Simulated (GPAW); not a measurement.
# BiTeI (P3m1): changed settings of a GW run in GPAW

Aim: change inputs of a GW run on BiTeI (P3m1) and see what moves.

Calculated with GPAW 26.7.0; LDA and many-body steps on it, plane waves.

## 1. Starting point

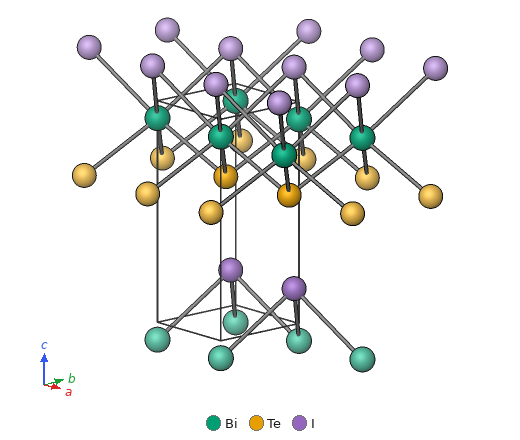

The starting structure, seen from a free direction (bismuth teal, tellurium orange, iodine purple). 2×1×1 cells are drawn. Some periodic images of atoms are drawn too.

Structure file:

```xyz
3
Lattice="4.3391 0.0000 0.0000 -2.1696 3.7578 0.0000 0.0000 0.0000 6.8540" Properties=species:S:1:pos:R:3 pbc="T T T"
Bi    0.0000    0.0000    6.3148
Te    2.1696    1.2526    4.7079
I     0.0000    2.5052    1.4468
```

The lattice is a measured one from papers, the positions are the Materials Project's; both are kept fixed. Spin-orbit coupling is left out unless a step names it.

## 2. Base

This step: GPAW 26.7.0; G0W0 on LDA, plane waves, PAW.

Now the one-shot GW correction: screening in the RPA, then the self-energy of the levels asked for.

Contents of run.py:

```python
import json
import numpy as np
from gpaw.mpi import world
from gpaw.response.g0w0 import G0W0

gw = G0W0('full.gpw',
    filename='gw',
    kpts=[0, 2],
    bands=(12, 16),
    ecut=100,
    nbands=253,
    integrate_gamma='WS',
    ppa=True)
gw.calculate()
res = {mode: {k: v for k, v in r.items() if k != 'sigma_eskwn'}
       for mode, r in gw.all_results.items()}

if world.rank == 0:
    with open('result.json', 'w') as f:
        json.dump(res, f, default=lambda x: x.tolist())
```

Command:

```console
$ mpirun -n 8 gpaw python run.py
```

Numbers of over 12 decimals in the logs are rounded to 6 here.

What it wrote:

```text
Using integrator: PointIntegrator
FrequencyGridDescriptor(from 0.000+0.000j to 0.000+27.211j eV, 2 points)
Nonperiodic BCs:  [False False False]
Using integrator: PointIntegrator
FrequencyGridDescriptor(from 0.000+0.000j to 0.000+27.211j eV, 2 points)
Nonperiodic BCs:  [False False False]
  ___  _ _ _
 |   || | | |
 | | || | | |
 |__ ||_____|
 |___|

BZ k-points: Symmetries present (total): 6

  [... matrices ...]
36 k-points: 3 x 3 x 4 Monkhorst-Pack grid + [0.000000,0.000000,1/8]
10 k-points in the irreducible part of the Brillouin zone
       k-points in crystal coordinates                weights
   0:     0.00000000    0.00000000    0.00000000          1/36
   1:     0.00000000    0.00000000    0.25000000          2/36
   2:     0.00000000    0.00000000    0.50000000          1/36
   3:     0.33333333    0.00000000   -0.25000000          6/36
   4:     0.33333333    0.00000000    0.00000000          6/36
   5:     0.33333333    0.00000000    0.25000000          6/36
   6:     0.33333333    0.00000000    0.50000000          6/36
   7:     0.33333333    0.33333333    0.00000000          2/36
   8:     0.33333333    0.33333333    0.25000000          4/36
   9:     0.33333333    0.33333333    0.50000000          2/36

Distributing spins, k-points and bands (1 x 2 x 4) over 8 processes
Number of blocks: 1

Quasi particle states:
k-points (IBZ indices): [0, 2]
Band range: (12, 16)
  [... matrices ...]
Computational parameters:
Plane wave cut-off: 100 eV
Number of bands: 253
Coulomb cutoff: None
Broadening: 0.1 eV

fxc modes: GW
Kernel: RPA
Using Godby-Needs plasmon-pole approximation:
  Fitting energy: i*E0, E0 = 1.000 Hartree
Summing all q:

Calculating screened Coulomb potential
No Coulomb truncation
FrequencyGridDescriptor(from 0.000+0.000j to 0.000+27.211j eV, 2 points)
Removing empty qpoint cache files...

Calculating chi0 body with:
    Ground state adapter containing:
    Number of spins: 1
    Number of kpoints: 36
    Number of irreducible kpoints: 10
    Number of completely occupied states: 14
    Number of partially occupied states: 14
    Occupied states memory: 4.306640625 M / cpu

    Linear response parametrization:
    q_c: [0.0, 0.0, 0.0]
    Number of frequency points: 2
    Planewave cutoff: 100.0
    Number of bands: 253
    Number of planewaves: 263
    Broadening (eta): 1e-06
    comm.size: 8
    kncomm.size: 8
    blockcomm.size: 1

    Memory estimate of potentially large arrays:
        chi0_wGG: 2.110870 M / cpu
Integrating chi0 body.

Symmetries of q_c:
    Direct symmetries (Uq -> q): 6
    Indirect symmetries (TUq -> q): 6
In total 12 allowed symmetries.

  [... matrices ...]
10 groups of equivalent kpoints. 72.222222% reduction.

Integral kind: response function
Integrating chi0 head and wings.

Symmetries of q_c:
    Direct symmetries (Uq -> q): 6
    Indirect symmetries (TUq -> q): 6
In total 12 allowed symmetries.

  [... matrices ...]
10 groups of equivalent kpoints. 72.222222% reduction.

Integral kind: response function wings

Calculating chi0 body with:
    Ground state adapter containing:
    Number of spins: 1
    Number of kpoints: 36
    Number of irreducible kpoints: 10
    Number of completely occupied states: 14
    Number of partially occupied states: 14
    Occupied states memory: 4.306640625 M / cpu

[... the further q-points ...]

Results:
f:      Occupation numbers
eps:     KS-eigenvalues [eV]
vxc:     KS vxc [eV]
exx:     Exact exchange [eV]
sigma:   Self-energies [eV]
dsigma:  Self-energy derivatives
Z:       Renormalization factors
qp:      QP-energies [eV]

k-point 0 (0): (0.000, 0.000, 0.000)                GW
band       f     eps     vxc     exx   sigma  dsigma       Z      qp
                                                                   GW
  12   1.000   3.075 -14.596 -16.406   1.473  -0.284   0.779   2.813
  13   1.000   3.366 -14.164 -15.426   1.113  -0.278   0.782   3.250
  14   0.000   5.331 -13.225  -9.457  -3.160  -0.263   0.792   5.812
  15   0.000   6.124 -14.007 -10.239  -3.132  -0.267   0.789   6.626

k-point 1 (2): (0.000, 0.000, 0.500)                GW
band       f     eps     vxc     exx   sigma  dsigma       Z      qp
                                                                   GW
  12   1.000   3.241 -14.821 -16.582   1.438  -0.283   0.780   2.989
  13   1.000   3.854 -14.460 -15.084   0.627  -0.272   0.786   3.856
  14   0.000   5.051 -13.453  -9.765  -3.053  -0.255   0.797   5.557
  15   0.000   5.877 -13.612  -9.966  -3.056  -0.263   0.792   6.345
```

The job ended after 36 s (8 MPI ranks of AMD EPYC 9B45 (Zen 5), shared host; peak memory 3.3 GiB).

Numbers from this step:

```yaml
g0w0_gap_on_the_points_computed: 1.701 eV
least_direct_g0w0_gap_on_the_computed_points: 1.701 eV
z_at_the_valence_top: 0.7861
z_at_the_conduction_bottom: 0.7965
starting_gap_on_the_mesh: 1.197 eV
k_of_the_valence_top: 0, 0, 0.5
k_of_the_conduction_bottom: 0, 0, 0.5
```

The gap on the mesh goes from 1.20 eV to 1.70 eV, a correction of +0.50 eV.

## 3. Low response cutoff

Changes to run.py since step 2:

```diff
@@ -9,3 +9,3 @@
     bands=(12, 16),
-    ecut=100,
+    ecut=20,
     nbands=253,
```

Command:

```console
$ mpirun -n 8 gpaw python run.py
```

What it wrote:

```text
Using integrator: PointIntegrator
FrequencyGridDescriptor(from 0.000+0.000j to 0.000+27.211j eV, 2 points)
Nonperiodic BCs:  [False False False]
Using integrator: PointIntegrator
FrequencyGridDescriptor(from 0.000+0.000j to 0.000+27.211j eV, 2 points)
Nonperiodic BCs:  [False False False]
  ___  _ _ _
 |   || | | |
 | | || | | |
 |__ ||_____|
 |___|

BZ k-points: Symmetries present (total): 6

  [... matrices ...]
36 k-points: 3 x 3 x 4 Monkhorst-Pack grid + [0.000000,0.000000,1/8]
10 k-points in the irreducible part of the Brillouin zone
       k-points in crystal coordinates                weights
   0:     0.00000000    0.00000000    0.00000000          1/36
   1:     0.00000000    0.00000000    0.25000000          2/36
   2:     0.00000000    0.00000000    0.50000000          1/36
[...]
8:     0.33333333    0.33333333    0.25000000          4/36
   9:     0.33333333    0.33333333    0.50000000          2/36

Distributing spins, k-points and bands (1 x 2 x 4) over 8 processes
Number of blocks: 1

Quasi particle states:
k-points (IBZ indices): [0, 2]
Band range: (12, 16)
  [... matrices ...]
Computational parameters:
Plane wave cut-off: 20 eV
Number of bands: 253
Coulomb cutoff: None
Broadening: 0.1 eV

fxc modes: GW
Kernel: RPA
Using Godby-Needs plasmon-pole approximation:
  Fitting energy: i*E0, E0 = 1.000 Hartree
Summing all q:

Calculating screened Coulomb potential
No Coulomb truncation
FrequencyGridDescriptor(from 0.000+0.000j to 0.000+27.211j eV, 2 points)
Removing empty qpoint cache files...

Calculating chi0 body with:
    Ground state adapter containing:
    Number of spins: 1
    Number of kpoints: 36
    Number of irreducible kpoints: 10
    Number of completely occupied states: 14
    Number of partially occupied states: 14
[...]
q_c: [0.0, 0.0, 0.0]
    Number of frequency points: 2
    Planewave cutoff: 20.0
    Number of bands: 253
    Number of planewaves: 23
    Broadening (eta): 1e-06
    comm.size: 8
    kncomm.size: 8
    blockcomm.size: 1

    Memory estimate of potentially large arrays:
        chi0_wGG: 0.016144 M / cpu
Integrating chi0 body.

Symmetries of q_c:
    Direct symmetries (Uq -> q): 6
    Indirect symmetries (TUq -> q): 6
In total 12 allowed symmetries.

  [... matrices ...]
10 groups of equivalent kpoints. 72.222222% reduction.

Integral kind: response function
Integrating chi0 head and wings.

Symmetries of q_c:
    Direct symmetries (Uq -> q): 6
    Indirect symmetries (TUq -> q): 6
In total 12 allowed symmetries.

  [... matrices ...]
10 groups of equivalent kpoints. 72.222222% reduction.

Integral kind: response function wings

Calculating chi0 body with:
    Ground state adapter containing:
    Number of spins: 1
    Number of kpoints: 36
    Number of irreducible kpoints: 10
    Number of completely occupied states: 14
    Number of partially occupied states: 14
    Occupied states memory: 4.306640625 M / cpu

[... the further q-points ...]

Results:
f:      Occupation numbers
eps:     KS-eigenvalues [eV]
vxc:     KS vxc [eV]
exx:     Exact exchange [eV]
sigma:   Self-energies [eV]
dsigma:  Self-energy derivatives
Z:       Renormalization factors
qp:      QP-energies [eV]

k-point 0 (0): (0.000, 0.000, 0.000)                GW
band       f     eps     vxc     exx   sigma  dsigma       Z      qp
                                                                   GW
  12   1.000   3.075 -14.596 -16.406   2.121  -0.258   0.795   3.323
  13   1.000   3.366 -14.164 -15.426   1.742  -0.254   0.797   3.749
  14   0.000   5.331 -13.225  -9.457  -2.734  -0.242   0.805   6.164
[...]
k-point 1 (2): (0.000, 0.000, 0.500)                GW
band       f     eps     vxc     exx   sigma  dsigma       Z      qp
                                                                   GW
[...]
14   0.000   5.051 -13.453  -9.765  -2.637  -0.236   0.809   5.902
  15   0.000   5.877 -13.612  -9.966  -2.535  -0.241   0.806   6.772
```

Elapsed: 21 s, on 8 MPI ranks; peak memory 3.5 GiB.

This step gave:

| Property | Result |
| --- | --- |
| G0W0 gap on the points computed | 1.581 eV |
| least direct G0W0 gap on the computed points | 1.581 eV |
| Z at the valence top | 0.8015 |
| Z at the conduction bottom | 0.8088 |
| starting gap on the mesh | 1.197 eV |
| k of the valence top | 0, 0, 0.5 |
| k of the conduction bottom | 0, 0, 0.5 |

## 4. Treatment of q = 0

Changes to run.py since step 3:

```diff
@@ -9,5 +9,5 @@
     bands=(12, 16),
-    ecut=20,
+    ecut=100,
     nbands=253,
-    integrate_gamma='WS',
+    integrate_gamma='sphere',
     ppa=True)
```

Command:

```console
$ mpirun -n 8 gpaw python run.py
```

What it wrote:

```text
Using integrator: PointIntegrator
FrequencyGridDescriptor(from 0.000+0.000j to 0.000+27.211j eV, 2 points)
Nonperiodic BCs:  [False False False]
Using integrator: PointIntegrator
FrequencyGridDescriptor(from 0.000+0.000j to 0.000+27.211j eV, 2 points)
Nonperiodic BCs:  [False False False]
  ___  _ _ _
 |   || | | |
 | | || | | |
 |__ ||_____|
 |___|

BZ k-points: Symmetries present (total): 6

  [... matrices ...]
36 k-points: 3 x 3 x 4 Monkhorst-Pack grid + [0.000000,0.000000,1/8]
10 k-points in the irreducible part of the Brillouin zone
[...]
GW
  12   1.000   3.075 -14.596 -16.406   1.743  -0.298   0.770   3.024
  13   1.000   3.366 -14.164 -15.426   1.336  -0.290   0.775   3.424
  14   0.000   5.331 -13.225  -9.457  -3.431  -0.277   0.783   5.595
[...]
k-point 1 (2): (0.000, 0.000, 0.500)                GW
band       f     eps     vxc     exx   sigma  dsigma       Z      qp
                                                                   GW
[...]
14   0.000   5.051 -13.453  -9.765  -3.282  -0.269   0.788   5.372
  15   0.000   5.877 -13.612  -9.966  -3.339  -0.277   0.783   6.118
```

The job ended after 35 s (8 MPI ranks; peak memory 3.2 GiB).

This step gave:

```yaml
g0w0_gap_on_the_points_computed: 1.331 eV
least_direct_g0w0_gap_on_the_computed_points: 1.331 eV
starting_gap_on_the_mesh: 1.197 eV
k_of_the_valence_top: 0, 0, 0.5
k_of_the_conduction_bottom: 0, 0, 0.5
```

Against G0W0 in GPAW (3×3×4 mesh, 253 bands, screening to 100 eV, Godby-Needs plasmon pole), the gap moves by −0.370 eV.

## 5. Fit frequency of the plasmon pole

Changes to run.py since step 4:

```diff
@@ -11,4 +11,5 @@
     nbands=253,
-    integrate_gamma='sphere',
-    ppa=True)
+    integrate_gamma='WS',
+    ppa=True,
+    E0=10.0)
 gw.calculate()
```

Command:

```console
$ mpirun -n 8 gpaw python run.py
```

What it wrote:

```text
Using integrator: PointIntegrator
FrequencyGridDescriptor(from 0.000+0.000j to 0.000+10.000j eV, 2 points)
Nonperiodic BCs:  [False False False]
Using integrator: PointIntegrator
FrequencyGridDescriptor(from 0.000+0.000j to 0.000+10.000j eV, 2 points)
Nonperiodic BCs:  [False False False]
  ___  _ _ _
 |   || | | |
 | | || | | |
 |__ ||_____|
 |___|

BZ k-points: Symmetries present (total): 6

  [... matrices ...]
36 k-points: 3 x 3 x 4 Monkhorst-Pack grid + [0.000000,0.000000,1/8]
10 k-points in the irreducible part of the Brillouin zone
[...]
GW
  12   1.000   3.075 -14.596 -16.406   1.644  -0.326   0.754   2.950
  13   1.000   3.366 -14.164 -15.426   1.288  -0.321   0.757   3.386
  14   0.000   5.331 -13.225  -9.457  -3.009  -0.298   0.770   5.916
[...]
k-point 1 (2): (0.000, 0.000, 0.500)                GW
band       f     eps     vxc     exx   sigma  dsigma       Z      qp
                                                                   GW
[...]
14   0.000   5.051 -13.453  -9.765  -2.902  -0.289   0.776   5.661
  15   0.000   5.877 -13.612  -9.966  -2.899  -0.301   0.769   6.452
```

Wall time 36 s (8 MPI ranks); peak memory 3.6 GiB; 4.7 min of CPU time.

This step gave:

- G0W0 gap on the points computed: 1.675 eV
- least direct G0W0 gap on the computed points: 1.675 eV
- starting gap on the mesh: 1.197 eV
- k of the valence top: 0, 0, 0.5
- k of the conduction bottom: 0, 0, 0.5

Against G0W0 in GPAW (3×3×4 mesh, 253 bands, screening to 100 eV, Godby-Needs plasmon pole), the gap moves by −0.026 eV.

(Continued in part 2 of 2.)

[Paths, hosts, dates, memory and timing lines, banners, echoed tables and standing remarks are left out of the program output.]

[Logs are printed without paths, hosts, clocks, repeated set-up lines and the standing remarks that a program may print on its own settings, such as how far it seeks lower states.]

[Runs of the session that timed out or met a known fault of the program may be left out.]

[Hosts, paths, dates, database ids (printed as entryN), source tags and the programs' standing remarks are cut or masked in the printed files.]
